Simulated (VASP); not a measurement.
**Ti2O: single-point calculation**

Ti2O (P-3m1, 3 atoms in the cell), computed with Kohn-Sham DFT of a periodic cell, PBE, VASP PAW PBE potentials, hard, no spin polarisation (VASP 6.6.1).

The structure derives from an entry of the Crystallography Open Database. It belongs to a series of runs on one base structure; here: grid = ENCUT=800 k=8x8x4 ISMEAR=0 SIGMA=0.05 PREC=Accurate EDIFF=1e-06 LREAL=False ADDGRID=False LASPH=True.

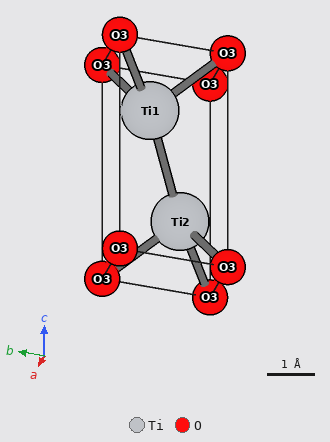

The structure as given in the input (ball-and-stick view of the cell of the calculation, seen at an oblique angle; atoms are numbered from 1 in the order of the input).

**Key numbers**

| quantity | value |
| --- | --- |
| outcome | converged |
| space group (tolerance 0.01 Å) | P-3m1 (164) |
| electrons treated | 30 |
| free energy | −25.9263 eV |
| Fermi energy | 10.712 eV |
| gap on the k-point mesh | none (metallic) |
| pressure | 10.53 GPa |
| largest force (length of the vector) | 1.078 eV/Å |
| hardware | 1 thread of Intel Xeon (Granite Rapids), 176 GiB of memory available, shared host |
| wall time | 20 s |
| peak memory | 0.2 GiB |

Settings chosen away from the usual ones: grid = ENCUT=800 k=8x8x4 ISMEAR=0 SIGMA=0.05 PREC=Accurate EDIFF=1e-06 LREAL=False ADDGRID=False LASPH=True. The settings depart from the standard set-up of this series, which can bear on the numbers.

**INCAR**
```
ADDGRID = F ; ALGO = Normal
EDIFF = 1E-6 ; ENCUT = 800
GGA = PE ; ISIF = 2
ISMEAR = 0 ; LASPH = T
LCHARG = F ; LREAL = F
LWAVE = F ; NELM = 100
PREC = Accurate ; SIGMA = 0.05
```

**KPOINTS**
```
k-points
0
Gamma
  8 8 4
```

**POSCAR**
```
Ti2O
1.0
    2.9194000000      0.0000000000      0.0000000000
   -1.4597000000      2.5282745638      0.0000000000
    0.0000000000      0.0000000000      4.7130000000
Ti O
2 1
Direct
    0.3333333333      0.6666666667      0.7212600000
    0.6666666667      0.3333333333      0.2787400000
    0.0000000000      0.0000000000      0.0000000000
```

Run as:
```bash
cat potpaw_PBE.64/Ti_sv/POTCAR potpaw_PBE.64/O_h/POTCAR > POTCAR
mpirun -np 1 vasp_std > vasp.out
```

**OSZICAR**
```
N       E                     dE             d eps       ncg     rms          rms(c)
DAV:   1     0.402685550083E+03    0.40269E+03   -0.20604E+04  1330   0.268E+03
DAV:   2     0.403006061254E+02   -0.36238E+03   -0.35458E+03  1336   0.621E+02
DAV:   3    -0.260856210865E+02   -0.66386E+02   -0.64322E+02  2404   0.187E+02
DAV:   4    -0.297671011396E+02   -0.36815E+01   -0.36541E+01  1654   0.505E+01
DAV:   5    -0.299867095377E+02   -0.21961E+00   -0.21926E+00  2187   0.101E+01    0.177E+01
DAV:   6    -0.261079837250E+02    0.38787E+01   -0.23720E+01  1745   0.503E+01    0.625E+00
DAV:   7    -0.259233982936E+02    0.18459E+00   -0.24250E+00  2066   0.123E+01    0.317E+00
DAV:   8    -0.259192203623E+02    0.41779E-02   -0.18647E-01  1845   0.446E+00    0.115E+00
DAV:   9    -0.259250523342E+02   -0.58320E-02   -0.45733E-02  2126   0.219E+00    0.395E-01
DAV:  10    -0.259263513093E+02   -0.12990E-02   -0.82640E-03  1909   0.867E-01    0.825E-02
DAV:  11    -0.259263581888E+02   -0.68795E-05   -0.75210E-04  1928   0.415E-01    0.406E-02
DAV:  12    -0.259263464538E+02    0.11735E-04   -0.15613E-04  1814   0.147E-01    0.117E-02
DAV:  13    -0.259263429822E+02    0.34716E-05   -0.12965E-05  2064   0.486E-02    0.550E-03
DAV:  14    -0.259263421826E+02    0.79957E-06   -0.26458E-06  1414   0.155E-02
   1 F= -.25926342E+02 E0= -.25925466E+02  d E =-.175269E-02
```

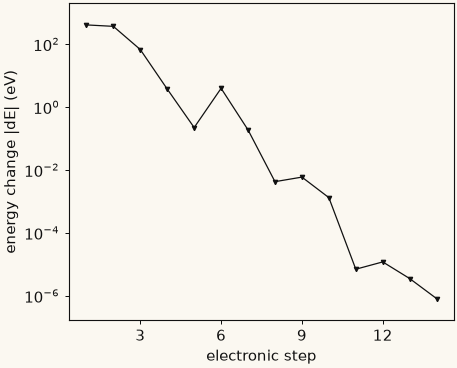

Convergence of the self-consistent field: energy change |dE| against the electronic step. It takes 14 electronic steps. The density is held fixed in the first few steps, and dE rises again when its update begins.

**Parts of OUTCAR**
```
EDIFF = 1E-6
   ENCUT = 800
   GGA = PE
   ISIF = 2
   ISMEAR = 0
   LASPH = T
   LREAL = F
   NELM = 100
   PREC = Accurate

 Found     35 irreducible k-points:

 Following reciprocal coordinates:
            Coordinates               Weight
  0.000000  0.000000  0.000000      1.000000
  0.125000  0.000000  0.000000      6.000000
  0.250000  0.000000  0.000000      6.000000
  0.375000  0.000000  0.000000      6.000000
  0.500000  0.000000  0.000000      3.000000
  0.125000  0.125000  0.000000      6.000000
   k-points           NKPTS =     35   k-points in BZ     NKDIM =     35   number of bands    NBANDS=     19
   number of dos      NEDOS =    301   number of ions     NIONS =      3
   total plane-waves  NPLWV =  37632
   dimension x,y,z NGX =    28 NGY =   28 NGZ =   48
   dimension x,y,z NGXF=    56 NGYF=   56 NGZF=   96
   ions per type =               2   1
   NGX,Y,Z   is equivalent  to a cutoff of  15.94, 15.94, 16.93 a.u.
   NGXF,Y,Z  is equivalent  to a cutoff of  31.89, 31.89, 33.86 a.u.
 SYSTEM =  unknown system
   PREC   = accura    normal or accurate (medium, high low for compatibility)
   ISTART =      0    job   : 0-new  1-cont  2-samecut
   ICHARG =      2    charge: 1-file 2-atom 10-const
   ISPIN  =      1    spin polarized calculation?
   LNONCOLLINEAR =      F non collinear calculations
   LSORBIT =      F    spin-orbit coupling
   LASPH  =      T    aspherical Exc in radial PAW
   ENCUT  =  800.0 eV  58.80 Ry    7.67 a.u.   6.73  6.73 10.87*2*pi/ulx,y,z
   NELM   =    100;   NELMIN=  2; NELMDL= -5     # of ELM steps
   EDIFF  = 0.1E-05   stopping-criterion for ELM
   LREAL  =      F    real-space projection
   EDIFFG = 0.1E-04   stopping-criterion for IOM
   NSW    =      0    number of steps for IOM
   IBRION =     -1    ionic relax: 0-MD 1-quasi-New 2-CG
   NFREE  =      0    steps in history (QN), initial steepest desc. (CG)
   ISIF   =      2    stress and relaxation
   ISYM   =      2    0-nonsym 1-usesym 2-fastsym
   POTIM  = 0.5000    time-step for ionic-motion
   TEBEG  =    0.0;   TEEND  =   0.0 temperature during run
   PSTRESS=    0.0 pullay stress
   NELECT =      30.0000    total number of electrons
   NUPDOWN=      -1.0000    fix difference up-down
   EMIN   =  10.00;   EMAX   =-10.00  energy-range for DOS
   EFERMI =   0.00;   METHOD = LEGACY
   ISMEAR =     0;   SIGMA  =   0.05  broadening in eV -4-tet -1-fermi 0-gaus
   EFERMI_NEDOS =   21; number of points for ismear=-14 and -15
   IALGO  =     38    algorithm
   IMIX   =      4    mixing-type and parameters
     AMIX     =   0.40;   BMIX     =  1.00
     AMIX_MAG =   1.60;   BMIX_MAG =  1.00
  volume/ion in A,a.u.               =      11.60        78.25
  Fermi-wavevector in a.u.,A,eV,Ry     =   1.558273  2.944709 33.037859  2.428214
  Thomas-Fermi vector in A             =   2.661801
   LORBIT       =      0    0 simple, 1 ext, 2 COOP (PROOUT), +10 PAW based schemes
   GGA     = PE    functional components
   LHFCALC =     F    Hartree Fock is set to
   AEXX    =    0.0000 exact exchange contribution
   IVDW    =     0    specifies the selected vdW correction
   LEPSILON=     F    determine dielectric tensor
   LRPA    =     F    only Hartree local field effects (RPA)
 non-spin polarized calculation
 Gauss-broadening in eV      SIGMA  =   0.05
  energy-cutoff  :      800.00
  volume of cell :       34.79
 maximum number of plane-waves:      1822
 NGX is ok and might be reduce to    28
   NGX = 13   NGY = 13   NGZ = 21

 number of electron      30.0000002 magnetization

 Free energy of the ion-electron system (eV)
  ---------------------------------------------------
  ext. energy  EPLUGINS =         0.00000000
  ---------------------------------------------------
  free energy    TOTEN  =       -25.92634218 eV

  energy without entropy =      -25.92458949  energy(sigma->0) =      -25.92546584

 E-fermi :  10.7118     XC(G=0): -12.5219     alpha+bet :-18.5062

 val. band max:       10.7015391843   @ k =   0.3750   0.1250   0.5000
 cond. band min:      10.7587082712   @ k =   0.0000   0.0000   0.5000
 fundamental gap:      0.0571690869
 Fermi energy:        10.7117699336

 k-point     1 :       0.0000    0.0000    0.0000
  band No.  band energies     occupation
      1     -46.5066      2.00000
      2     -46.3261      2.00000
      3     -23.2324      2.00000
      4     -22.4592      2.00000
      5     -22.4592      2.00000
      6     -22.3467      2.00000
      7     -22.3341      2.00000
      8     -22.3341      2.00000
      9     -10.4138      2.00000
     10       3.0648      2.00000
     11       4.9159      2.00000
     12       4.9159      2.00000
     13       6.9242      2.00000
     14      10.2242      2.00000
     15      11.0371      0.00000
     16      11.1111      0.00000
     17      11.1111      0.00000
     18      11.5967      0.00000
     19      11.5967      0.00000

 k-point     2 :       0.1250    0.0000    0.0000
  band No.  band energies     occupation
      1     -46.4886      2.00000
      2     -46.3203      2.00000
      3     -23.1850      2.00000
      4     -22.5602      2.00000
      5     -22.4875      2.00000
      6     -22.4229      2.00000
      7     -22.3416      2.00000
      8     -22.3398      2.00000
      9     -10.3312      2.00000
     10       3.2226      2.00000
     11       4.3120      2.00000
     12       4.8472      2.00000
     13       7.4289      2.00000
     14       9.5877      2.00000
     15      10.8463      0.00014
     16      11.1947      0.00000
     17      11.4751      0.00000
     18      11.6737      0.00000
     19      11.9453      0.00000

 k-point     3 :       0.2500    0.0000    0.0000
  band No.  band energies     occupation
      1     -46.4425      2.00000
      2     -46.3082      2.00000
      3     -23.0642      2.00000
      4     -22.7755      2.00000
      5     -22.6136      2.00000
      6     -22.5506      2.00000
      7     -22.3723      2.00000
      8     -22.3641      2.00000
      9     -10.1443      2.00000
     10       3.3489      2.00000
     11       3.5353      2.00000
     12       4.6645      2.00000
     13       8.0774      2.00000
     14       9.1187      2.00000
     15      10.1867      2.00000
     16      11.4742      0.00000
     17      11.8420      0.00000
     18      12.3463      0.00000
     19      12.4357      0.00000

 k-point     4 :       0.3750    0.0000    0.0000
  band No.  band energies     occupation
      1     -46.3901      2.00000
      2     -46.3023      2.00000
      3     -22.9894      2.00000
      4     -22.9564      2.00000
      5     -22.7326      2.00000
      6     -22.6095      2.00000
      7     -22.4520      2.00000
      8     -22.3902      2.00000
      9      -9.9743      2.00000
     10       2.6650      2.00000
     11       3.7128      2.00000
     12       4.4695      2.00000
     13       8.0019      2.00000
     14       9.2104      2.00000
     15      10.0791      2.00000
     16      11.9113      0.00000
     17      12.0125      0.00000
     18      13.1981      0.00000
     19      13.2081      0.00000

 k-point     5 :       0.5000    0.0000    0.0000
  band No.  band energies     occupation
      1     -46.3632      2.00000
      2     -46.3049      2.00000
      3     -23.0769      2.00000
      4     -22.9602      2.00000
      5     -22.6924      2.00000
      6     -22.6331      2.00000
      7     -22.5237      2.00000
      8     -22.4016      2.00000
      9      -9.9089      2.00000
     10       2.4222      2.00000
     11       3.7515      2.00000
     12       4.3865      2.00000
     13       7.8384      2.00000
     14       9.2667      2.00000
     15      10.1840      2.00000
     16      11.9030      0.00000
     17      12.3396      0.00000
     18      13.6300      0.00000
     19      13.7431      0.00000

 k-point     6 :       0.1250    0.1250    0.0000
  band No.  band energies     occupation
      1     -46.4565      2.00000
      2     -46.3113      2.00000
      3     -23.1002      2.00000
      4     -22.6811      2.00000
      5     -22.6292      2.00000
      6     -22.4788      2.00000
      7     -22.3780      2.00000
      8     -22.3567      2.00000
      9     -10.1974      2.00000
     10       3.4516      2.00000
     11       3.6378      2.00000
     12       4.6775      2.00000
     13       7.9878      2.00000
     14       9.1424      2.00000
     15      10.2820      2.00000
     16      11.4525      0.00000
     17      11.7575      0.00000
     18      12.1046      0.00000
     19      12.3362      0.00000

 [... further k-points ...]

------------------------ aborting loop because EDIFF is reached ----------------------------------------

  FORCE on cell =-STRESS in cart. coord.  units (eV):
  Direction    XX          YY          ZZ          XY          YZ          ZX
  --------------------------------------------------------------------------------------
  -------------------------------------------------------------------------------------
  Total        1.8867136      1.8867136      3.0823982     -0.0000000      0.0000000     -0.0000000
  in kB       86.8963011     86.8963011    141.9659014     -0.0000000      0.0000000     -0.0000000
  external PRESSURE =     105.2528345 kB  Pullay stress =       0.0000000 kB

 VOLUME and BASIS-vectors are now :
 -----------------------------------------------------------------------------
  energy-cutoff  :      800.00
  volume of cell :       34.79
      direct lattice vectors                 reciprocal lattice vectors
     2.919400000  0.000000000  0.000000000     0.342536138  0.197763331  0.000000000
    -1.459700000  2.528274564  0.000000000     0.000000000  0.395526662  0.000000000
     0.000000000  0.000000000  4.713000000     0.000000000  0.000000000  0.212179079

 POSITION                                       TOTAL-FORCE (eV/Angst)
 -----------------------------------------------------------------------------------
     -0.00000      1.68552      3.39930        -0.000000      0.000000      1.077587
      1.45970      0.84276      1.31370         0.000000     -0.000000     -1.077587
      0.00000      0.00000      0.00000         0.000000      0.000000      0.000000
 -----------------------------------------------------------------------------------
    total drift:                                0.000000     -0.000000     -0.000000

  FREE ENERGIE OF THE ION-ELECTRON SYSTEM (eV)
  ---------------------------------------------------
  free  energy   TOTEN  =       -25.9263421826 eV

  energy  without entropy=      -25.9245894903  energy(sigma->0) =      -25.92546584
```

**CONTCAR**
```
Ti2O
   1.00000000000000
     2.9194000000000000    0.0000000000000000    0.0000000000000000
    -1.4597000000000000    2.5282745638000002    0.0000000000000000
     0.0000000000000000    0.0000000000000000    4.7130000000000001
  Ti              O
     2     1
Direct
     0.3333333332999970    0.6666666667000030    0.7212600000000009
     0.6666666667000030    0.3333333332999970    0.2787399999999991
     0.0000000000000000    0.0000000000000000    0.0000000000000000

  0.00000000E+00  0.00000000E+00  0.00000000E+00
  0.00000000E+00  0.00000000E+00  0.00000000E+00
  0.00000000E+00  0.00000000E+00  0.00000000E+00
```
